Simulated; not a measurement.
**Run report: AlRu, single-point calculation**

AlRu (2 atoms in the cell), computed with DFT PBEsol, scalar-relativistic, plane waves, PAW, no spin polarisation.

The structure derives from an entry of the Crystallography Open Database. It belongs to a series of runs on one base structure; here: bulk in the cell of the (1 0 0) plane. Figures and captions count atoms from 1; the log counts them from 0 in places.

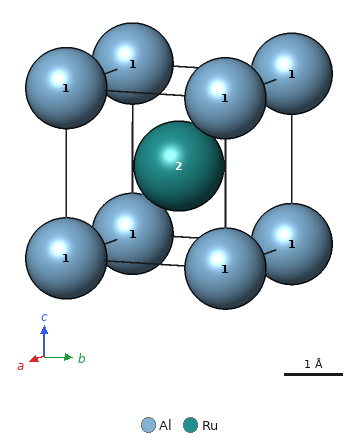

Fig. 1: The structure (spheres-only view of the cell of the calculation, seen slightly off an axis; atoms are numbered from 1 in the order of the input). An atom can appear more than once, as a periodic image.

**Results in brief**

```csv
quantity,value
outcome,converged
space group (tolerance 0.01 Å),Pm-3m (221)
electrons treated,19
free energy,−6342.3170 eV
Fermi energy,16.284 eV
gap on the k-point mesh,none (metallic)
pressure,−0.17 GPa
largest force (length of the vector),under 0.001 eV/Å
hardware,"4 threads of Intel Xeon @ 2.50GHz (Skylake/Cascade Lake), 32 GiB of memory available, shared host"
wall time,0.67 s (CPU time 1.9 s)
peak memory,0.37 GiB
```

**Input**
```yaml
crystal:
  lattice:
    - [2.976407822, 0.0, 0.0]
    - [0.0, 2.976407822, 0.0]
    - [0.0, 0.0, 2.976407822]
  atoms:
    - { symbol: Al, position: [0.0, 0.0, 0.0] }
    - { symbol: Ru, position: [0.5, 0.5, 0.5] }
basis:
  ecutwfc: 420
kpoints:
  mp_grid: { grid: [12, 12, 12] }
hamiltonian:
  xc: pbesol
scf:
  occupations: { method: gaussian, width: 0.1 }
output:
  forces: true
  stress: true
  eigenvalues: true
```

Command:
```bash
dft run input.yaml --threads 4 --pin off --max-ram 10240MiB --backend cpu --events-out ev --progress --plain --runs-dir out
```

**Output**
```
Engine: dft, x86_64-unknown-linux-gnu
Pseudopotentials: kind: paw
Pseudopotential: Al, paw, valence charge 3, recommended cutoff 420 eV (normal), Al.paw
Pseudopotential: Ru, paw, valence charge 16, recommended cutoff 420 eV (normal), Ru.paw
Functional definition: PBEsol
  exchange = pbesol_x
  correlation = pbesol_c
Crystal: 2 atoms, lattice volume = 26.368 Å³
Basis set: ecut = 420 eV, 485 PW (Γ), exchange–correlation on 40×40×40 points (8 copies of the dense FFT grid, shifted against one another)
Bands: 14, of which v1, the nominal top of the filled ones, is band 10 counted from 1 (9 counted from 0)
Symmetry: 48 space group operations
Space group: Pm-3m (ITA 221), of the structure as read, at distance tolerance 3.0e-5 Å
k-points: 84 of 1728
Non-local potential: Al, projectors of the file, l = 0: 2, l = 1: 2, l = 2: 1
Non-local potential: Ru, projectors of the file, l = 0: 3, l = 1: 2, l = 2: 2, l = 3: 1
PAW form: soft (Blöchl's): semilocal exchange-correlation on the pseudo side does not see the compensation charge
PAW frozen core: Al, regenerated for the run's functional, and the local potential with it (the file was generated under x = pbe(κ = 0.804, μ = 0.2195149727645171), c = pbe(β = 0.06672455060314922))
PAW frozen core: Ru, regenerated for the run's functional, and the local potential with it (the file was generated under x = pbe(κ = 0.804, μ = 0.2195149727645171), c = pbe(β = 0.06672455060314922))
PAW one-centre angular grid: Al, 110 points (default); XC on 64 Gauss nodes
PAW one-centre angular grid: Ru, 590 points (default); XC on 64 Gauss nodes
Initial density: superposition of atomic densities (neutral atoms: chi_scale 0, normalization atom), corrected by the library's trained network
Initial wavefunctions: pseudopotential atomic-orbital guess
Functional: x = pbesol(κ = 0.804, μ = 0.12345679012345678), c = pbesol(β = 0.046)
SCF iter   1: F=—  HF=-6342.322825 eV  |F-HF|=—  |Δ(HF+E_count)|=         —  Δρ=9.42e-3  dr2=2.52e-2  ethr=1.77e-3  ⟨swp⟩=5.0  Hψ=6249  notcnv=0
preconditioner: auto → none  [metal: Δε(μ)=0.029 eV  Ē_g=8.995 eV  σ=0.100 eV  W_gap=0.16  n_scr=6 (ndim 8)  ℏωp=24.0 eV  f_vac=0.000  D(μ)=1.45/eV (n_scr^D=18)  sad-step TF]
SCF iter   2: F=—  HF=-6342.319080 eV  |F-HF|=—  |Δ(HF+E_count)|=   3.74e-3  Δρ=5.29e-3  dr2=8.92e-3  ethr=1.33e-4  ⟨swp⟩=1.1  Hψ=1857  notcnv=0
SCF iter   3: F=—  HF=-6342.317096 eV  |F-HF|=—  |Δ(HF+E_count)|=   1.98e-3  Δρ=5.55e-4  dr2=7.80e-5  ethr=4.70e-5  ⟨swp⟩=2.4  Hψ=1644  notcnv=0
SCF iter   4: F=—  HF=-6342.317007 eV  |F-HF|=—  |Δ(HF+E_count)|=   8.92e-5  Δρ=1.25e-4  dr2=3.36e-6  ethr=4.10e-7  ⟨swp⟩=2.0  Hψ=1739  notcnv=0
iter 5 did not close the SCF: its close was put off for the readings that it lacked (scf_convergence_deferred on its scf_iter line)
SCF iter   5: F=-6342.317007 eV  HF=-6342.317007 eV  |F-HF|=1.33e-8  |Δ(HF+E_count)|=   4.07e-7  Δρ=1.15e-5  dr2=2.31e-8  ethr=1.77e-8  ⟨swp⟩=2.5  Hψ=1779  notcnv=0
SCF iter   6: F=-6342.317007 eV  HF=-6342.317007 eV  |F-HF|=1.19e-10  |Δ(HF+E_count)|=   3.35e-9  Δρ=1.14e-6  dr2=1.67e-10  ethr=1.22e-10  ⟨swp⟩=2.6  Hψ=3839  notcnv=0
SCF 1 converged in 6 iterations: F = -6342.317007 eV  dr2 = 1.67e-10
  greatest PAW one-centre occupation: 0.999 electrons in one spin orbital (limit 2), on the Ru atom at site 1 (counted from 0), in its partial waves of l = 0
SCF converged after 6 iterations
Free energy (F): -6342.317007 eV
Harris-Foulkes:  -6342.317007 eV  (|F-HF|=1.19e-10)
Internal energy: -6342.309917 eV  (E = F + TS)
E sigma→0 (E₀):  -6342.313462 eV
Entropy (-TS):   -0.007090 eV (-3.545 meV/atom)
Fermi energy:    16.284375 eV
--- Per-component energies (eV) ---
  E_band       = -116.707498
  E_kinetic    = 543.810241
  E_local      = -1784.348282  (includes V_loc(G=0)·N_el)
  E_nonlocal   = 356.617661
  E_hartree    = 632.775498
  E_xc         = -231.023392
  E_vxc        = -270.630302  (∫ρ·V_xc dr)
  E_paw        = -3855.408132  (= ΣΔE_a)
  E_vpaw       = -227.707099  (= ΣTr[D̂ρ^β])
  E_aug_tail   = -0.000192  (compensation charges beyond the density's cutoff)
  E_ewald      = -2005.005753
  E_core_change = 0.272435  (= ΣΔE_core)
  E_smearing   = -0.007090  (= −TS)
  E_closure    = 0.000000  (closes the sum)
  Σ components = -6342.317007   (vs F -6342.317007, Δ=0.00e0)
--- Forces (eV/Å), atoms counted from 1 ---
  atom   1  Al    -0.00000000    -0.00000000     0.00000000
  atom   2  Ru     0.00000000    -0.00000000    -0.00000000
  max |Σ_I F_I| component: 2.21e-29 eV/Å
--- Stress (GPa, compression-positive) ---
       -0.165369       0.000000       0.000000
        0.000000      -0.165369       0.000000
       -0.000000       0.000000      -0.165369
  P = ⅓ Tr σ = -0.1654 GPa (-1.654 kbar)
--- Band table (eV; the first three rows and the last of 84) ---
  k-point 0: bands = ["-55.4422", "-25.4118", "-25.4118", "-25.4118", "6.5285", "12.6153", "12.6153", "16.4815", "16.4815", "16.4815", "22.4283", "22.4283", "22.4283", "27.3343"]
  k-point 1: bands = ["-55.4411", "-25.4269", "-25.4105", "-25.4105", "6.6634", "12.6630", "12.6638", "16.3115", "16.3115", "16.4984", "21.7935", "22.6988", "22.6988", "27.0236"]
  k-point 2: bands = ["-55.4380", "-25.4682", "-25.4071", "-25.4071", "7.0596", "12.7569", "12.7977", "15.9006", "15.9006", "16.5450", "20.5557", "23.4119", "23.4119", "26.2526"]
  k-point 83: bands = ["-55.3924", "-25.5824", "-25.5824", "-25.5824", "11.5727", "11.5727", "11.5727", "17.9524", "17.9524", "18.9788", "20.4255", "20.4255", "20.4255", "24.9998"]
```

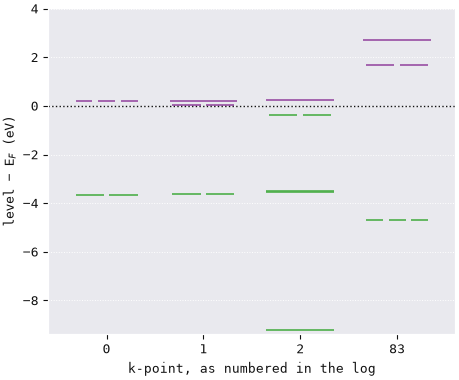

Fig. 2: Kohn–Sham levels near the Fermi level (dotted) at the few k-points that the log prints; levels within 0.02 eV of each other stand side by side. The system is metallic on the full mesh.
